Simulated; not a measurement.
**C₄H₄F₄: one molecule under many settings**

How do the results and run time of C₄H₄F₄ respond when the settings are drawn wide?

Computed with an electronic-structure code, Gaussian basis. Level: the settings change from run to run.

## Step 1: The molecule

The geometry comes from an earlier relaxation with PBE0-D4 in a triple-zeta def2 set; it is a stationary point, not always the lowest conformer.

SMILES `F[C@@H]1C[C@@H](F)C1(F)F`, 12 atoms, charge 0, spin multiplicity 1.

Atoms are counted from 1 here; the program's logs count them from 0.

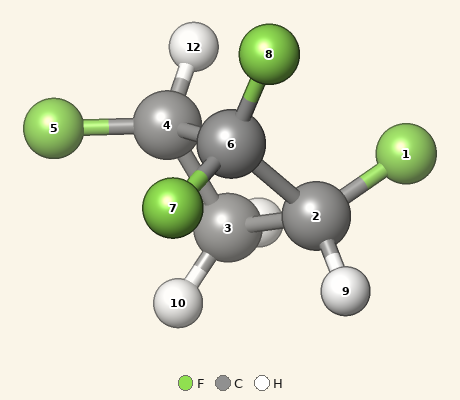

The geometry (fluorine green, carbon grey, hydrogen white); atoms are numbered from 1 in the order of the file.

Geometry (Å):

```
F     1.3945    0.1327   -1.5351
C     1.0804    0.0484   -0.2050
C     0.1030   -1.1022    0.0850
C    -1.0634   -0.1131   -0.0518
F    -2.0850   -0.2145    0.8376
C    -0.0561    1.0240    0.1662
F     0.0346    1.3708    1.4665
F    -0.1913    2.1365   -0.5621
H     1.9908    0.1252    0.3899
H     0.1995   -1.4489    1.1146
H     0.1364   -1.9427   -0.6048
H    -1.4664   -0.0713   -1.0669
```

## Step 2: B3LYP/cc-pVTZ

This run has coordinates scaled by 1.25, D3(BJ) dispersion, high accuracy.

The input, in.yaml:

```yaml
crystal:
  periodic: [false, false, false]
  atoms:
    - {symbol: F, position_ang: [1.743148, 0.165859, -1.918895]}
    - {symbol: C, position_ang: [1.350453, 0.060535, -0.256280]}
    - {symbol: C, position_ang: [0.128711, -1.377740, 0.106242]}
    - {symbol: C, position_ang: [-1.329221, -0.141352, -0.064745]}
    - {symbol: F, position_ang: [-2.606265, -0.268168, 1.046995]}
    - {symbol: C, position_ang: [-0.070167, 1.279951, 0.207710]}
    - {symbol: F, position_ang: [0.043277, 1.713517, 1.833126]}
    - {symbol: F, position_ang: [-0.239085, 2.670610, -0.702635]}
    - {symbol: H, position_ang: [2.488529, 0.156538, 0.487364]}
    - {symbol: H, position_ang: [0.249371, -1.811084, 1.393225]}
    - {symbol: H, position_ang: [0.170464, -2.428367, -0.755971]}
    - {symbol: H, position_ang: [-1.832968, -0.089175, -1.333636]}
basis:
  gaussian: {orbitals: cc-pVTZ}
hamiltonian: {xc: {name: B3LYP}, dispersion: d3bj}
accuracy: high
```

Run with:

```console
$ dft run in.yaml --threads 4 --pin off --events-out ev --progress --plain --max-ram 11315MiB
```

What it wrote:

```text
Functional definition: B3LYP
  name "B3LYP"
  cite "Stephens, Devlin, Chabalowski & Frisch, J. Phys. Chem. 98, 11623 (1994) doi:10.1021/j100096a001"
  cite "Becke, Phys. Rev. A 38, 3098 (1988) doi:10.1103/PhysRevA.38.3098"
  cite "Lee, Yang & Parr, Phys. Rev. B 37, 785 (1988) doi:10.1103/PhysRevB.37.785"
  cite "Vosko, Wilk & Nusair, Can. J. Phys. 58, 1200 (1980) doi:10.1139/p80-159"
  parameter a0 = 0.2
  parameter ax = 0.72
  parameter ac = 0.81
  exchange = (1 - a0 - ax)*slater_x + ax*b88_x + a0*exact_x
  correlation = (1 - ac)*vwn_rpa_c + ac*lyp_c
5336 factors; integrals over basis functions are off by at most 4.3e-9 eV
mean field evaluation 1: about -15065.9980 eV, gradient 6.3e1 eV
mean field evaluation 2: about -15024.4119 eV, gradient 1.7e2 eV
mean field evaluation 4: about -15072.1152 eV, gradient 1.0e1 eV
mean field evaluation 8: about -15072.4819 eV, gradient 9.2e-1 eV
mean field evaluation 16: about -15072.4835 eV, gradient 3.5e-4 eV
mean field -15072.48353220 eV, -553.9035533120 hartree, gradient 2.6e-8 eV, S^2 0.000000; 0 other end points of the search recorded, 0 dependent functions left out
reference -15072.48357458 eV, -553.9035548693 hartree; 32, 32 occupied and 264, 264 virtual orbitals, 5336 factors
Total energy: -15072.88253547 eV, -553.9182164120 hartree
```

It took 17 s on 4 threads of Intel Xeon Platinum 8375C at 2.90GHz, shared host; peak memory 2.7 GiB.

## Step 3: wB97/STO-3G

Options: a point charge of -1.00 e beside it, high accuracy.

The input, in.yaml:

```yaml
crystal:
  periodic: [false, false, false]
  atoms:
    - {symbol: F, position_ang: [1.394518, 0.132687, -1.535116]}
    - {symbol: C, position_ang: [1.080362, 0.048428, -0.205024]}
    - {symbol: C, position_ang: [0.102969, -1.102192, 0.084993]}
    - {symbol: C, position_ang: [-1.063377, -0.113082, -0.051796]}
    - {symbol: F, position_ang: [-2.085012, -0.214534, 0.837596]}
    - {symbol: C, position_ang: [-0.056133, 1.023961, 0.166168]}
    - {symbol: F, position_ang: [0.034622, 1.370814, 1.466501]}
    - {symbol: F, position_ang: [-0.191268, 2.136488, -0.562108]}
    - {symbol: H, position_ang: [1.990823, 0.125231, 0.389891]}
    - {symbol: H, position_ang: [0.199497, -1.448867, 1.114580]}
    - {symbol: H, position_ang: [0.136371, -1.942693, -0.604777]}
    - {symbol: H, position_ang: [-1.466374, -0.071340, -1.066909]}
basis:
  gaussian: {orbitals: STO-3G, point_charges: [{charge: -1.00, position_ang: [6.472, 0.929, -0.459]}]}
hamiltonian: {xc: {name: wB97}}
accuracy: high
```

Launched as before.

What it wrote, cut to the lines that bear on the results:

```text
Functional definition: wB97
  name "wB97"
  cite "Chai & Head-Gordon, J. Chem. Phys. 128, 084106 (2008) doi:10.1063/1.2834918"
  cite "Becke, J. Chem. Phys. 107, 8554 (1997) doi:10.1063/1.475007"
[...]
  # The coefficients of nought are those of the uniform gas.
[...]
      + integral(e_c_pw_opposite_spin*poly(b97_u_opposite, 1, cos1, cos2, cos3, cos4))
1046 factors; integrals over basis functions are off by at most 4.2e-8 eV
393 factors; integrals over basis functions are off by at most 1.0e-9 eV
[...]
mean field -14870.20816827 eV, -546.4700707947 hartree, gradient 3.7e-8 eV, S^2 0.000000; 0 other end points of the search recorded, 0 dependent functions left out
reference -14870.20816776 eV, -546.4700707760 hartree; 32, 32 occupied and 12, 12 virtual orbitals, 1046 factors
Total energy: -14870.20816776 eV, -546.4700707760 hartree
```

Wall time 4.4 s (4 threads of Intel Xeon Platinum 8375C at 2.90GHz, shared host); peak memory 0.48 GiB.

## Step 4: PBE0/pcseg-2

in.yaml: that of step 3 with these lines changed.

```diff
@@ -16,4 +16,4 @@
 basis:
-  gaussian: {orbitals: STO-3G, point_charges: [{charge: -1.00, position_ang: [6.472, 0.929, -0.459]}]}
-hamiltonian: {xc: {name: wB97}}
-accuracy: high
+  gaussian: {orbitals: pcseg-2}
+hamiltonian: {xc: {name: PBE0}}
+output: {forces: true}
```

Same command.

What it wrote, cut to the lines that bear on the results:

```text
Functional definition: PBE0
  name "PBE0"
  cite "Adamo & Barone, J. Chem. Phys. 110, 6158 (1999) doi:10.1063/1.478522"
  cite "Perdew, Burke & Ernzerhof, Phys. Rev. Lett. 77, 3865 (1996) doi:10.1103/PhysRevLett.77.3865"
  parent pbe
[...]
1468 factors; their error is unknown
[...]
mean field -15070.68702734 eV, -553.8375329761 hartree, gradient 3.7e-5 eV, S^2 0.000000; 0 other end points of the search recorded, 0 dependent functions left out
[...]
reference -15070.68705863 eV, -553.8375341259 hartree; 32, 32 occupied and 264, 264 virtual orbitals, 1468 factors
Total energy: -15070.68705863 eV, -553.8375341259 hartree
Atom 0 at     1.394518     0.132687    -1.535116 Å, force     0.019317    -0.002840    -0.005779 eV/Å
Atom 1 at     1.080362     0.048428    -0.205024 Å, force     0.056807    -0.008919    -0.002890 eV/Å
Atom 2 at     0.102969    -1.102192     0.084993 Å, force     0.007667    -0.049939     0.013791 eV/Å
Atom 3 at    -1.063377    -0.113082    -0.051796 Å, force    -0.047760    -0.016204    -0.033670 eV/Å
Atom 4 at    -2.085012    -0.214534     0.837596 Å, force    -0.015353    -0.004266    -0.003124 eV/Å
Atom 5 at    -0.056133     1.023961     0.166168 Å, force     0.000813     0.028556     0.020370 eV/Å
Atom 6 at     0.034622     1.370814     1.466501 Å, force     0.002100     0.017179    -0.000970 eV/Å
Atom 7 at    -0.191268     2.136488    -0.562108 Å, force    -0.002166     0.014451     0.003756 eV/Å
Atom 8 at     1.990823     0.125231     0.389891 Å, force    -0.030727    -0.003152    -0.020008 eV/Å
Atom 9 at     0.199497    -1.448867     1.114580 Å, force     0.001665     0.004728    -0.027823 eV/Å
Atom 10 at     0.136371    -1.942693    -0.604777 Å, force    -0.003244     0.022178     0.019325 eV/Å
Atom 11 at    -1.466374    -0.071340    -1.066909 Å, force     0.010882    -0.001772     0.037022 eV/Å
Dipole moment:     0.184058    -0.448877    -0.023303 e Å
```

Wall time 6 s (4 threads of Intel Xeon Platinum 8375C at 2.90GHz, shared host); peak memory 1 GiB.

Largest force 0.061 eV/Å, dipole 2.33 D.

## Step 5: B3LYP5/def2-mTZVP

Options: a point charge of -1.00 e beside it, high accuracy.

in.yaml: that of step 4 with these lines changed.

```diff
@@ -16,4 +16,4 @@
 basis:
-  gaussian: {orbitals: pcseg-2}
-hamiltonian: {xc: {name: PBE0}}
-output: {forces: true}
+  gaussian: {orbitals: def2-mTZVP, point_charges: [{charge: -1.00, position_ang: [5.498, -0.218, 0.048]}]}
+hamiltonian: {xc: {name: B3LYP5}}
+accuracy: high
```

The command is unchanged.

What it wrote, cut to the lines that bear on the results:

```text
Functional definition: B3LYP5
  name "B3LYP5"
  cite "Stephens, Devlin, Chabalowski & Frisch, J. Phys. Chem. 98, 11623 (1994) doi:10.1021/j100096a001"
  cite "Becke, Phys. Rev. A 38, 3098 (1988) doi:10.1103/PhysRevA.38.3098"
  cite "Lee, Yang & Parr, Phys. Rev. B 37, 785 (1988) doi:10.1103/PhysRevB.37.785"
  cite "Vosko, Wilk & Nusair, Can. J. Phys. 58, 1200 (1980) doi:10.1139/p80-159"
[...]
3439 factors; integrals over basis functions are off by at most 1.5e-8 eV
[...]
mean field -15079.13808381 eV, -554.1481035732 hartree, gradient 3.0e-8 eV, S^2 0.000000; 0 other end points of the search recorded, 0 dependent functions left out
reference -15079.13812318 eV, -554.1481050198 hartree; 32, 32 occupied and 132, 132 virtual orbitals, 3439 factors
Total energy: -15079.13812318 eV, -554.1481050198 hartree
```

Wall time 6 s (4 threads of Intel Xeon Platinum 8375C at 2.90GHz, shared host); peak memory 0.92 GiB.

## Step 6: B97M-V/ANO-RCC-VTZP

Options: charge +1, multiplicity 2, relativity set to none.

in.yaml: that of step 5 with these lines changed.

```diff
@@ -16,4 +16,5 @@
 basis:
-  gaussian: {orbitals: def2-mTZVP, point_charges: [{charge: -1.00, position_ang: [5.498, -0.218, 0.048]}]}
-hamiltonian: {xc: {name: B3LYP5}}
-accuracy: high
+  gaussian: {orbitals: ANO-RCC-VTZP}
+total_charge: 1
+magnetization: {spin_polarized: true, initial_magnetization: 1}
+hamiltonian: {xc: {name: B97M-V}, pseudopotentials: {relativity: none}}
```

Launched as before.

What it wrote, cut to the lines that bear on the results:

```text
Functional definition: B97M-V
  name "B97M-V"
  cite "Mardirossian & Head-Gordon, J. Chem. Phys. 142, 074111 (2015) doi:10.1063/1.4907719"
  cite "Becke, J. Chem. Phys. 107, 8554 (1997) doi:10.1063/1.475007"
  cite "Vydrov & Van Voorhis, J. Chem. Phys. 133, 244103 (2010) doi:10.1063/1.3521275"
  # Of w^i u^j: cxij and so on, Table III.
[...]
  gx(w, u) = cx00 + cx01*u + cx02*u^2 + (cx10 + cx11*u)*w
  gss(w, u) = css00 + css02*u^2 + css10*w + (css32*w^3 + css42*w^4)*u^2
  gos(w, u) = cos00 + cos01*u + cos03*u^3 + cos10*w + cos32*w^3*u^2
[...]
      + integral(e_c_pw_mod_opposite_spin*gos(b97_w_opposite, b97_u_opposite)) + vv10(b, c)
1932 factors; their error is unknown
[...]
mean field -15070.46300759 eV, -553.8293004021 hartree, gradient 1.7e-5 eV, S^2 0.751507; 5 other end points of the search recorded, 0 dependent functions left out
reference -15070.46308905 eV, -553.8293033960 hartree; 32, 31 occupied and 264, 265 virtual orbitals, 1932 factors
WARN: the results are in doubt because the basis set is contracted for relativity, which is off
Total energy: -15070.46308905 eV, -553.8293033960 hartree
In doubt: the basis set is contracted for relativity, which is off
```

Wall time 43 s (4 threads of Intel Xeon Platinum 8375C at 2.90GHz, shared host); peak memory 1.3 GiB.

⟨S²⟩ 0.752. The log holds a warning on this run.

(Continued in part 2 of 2.)
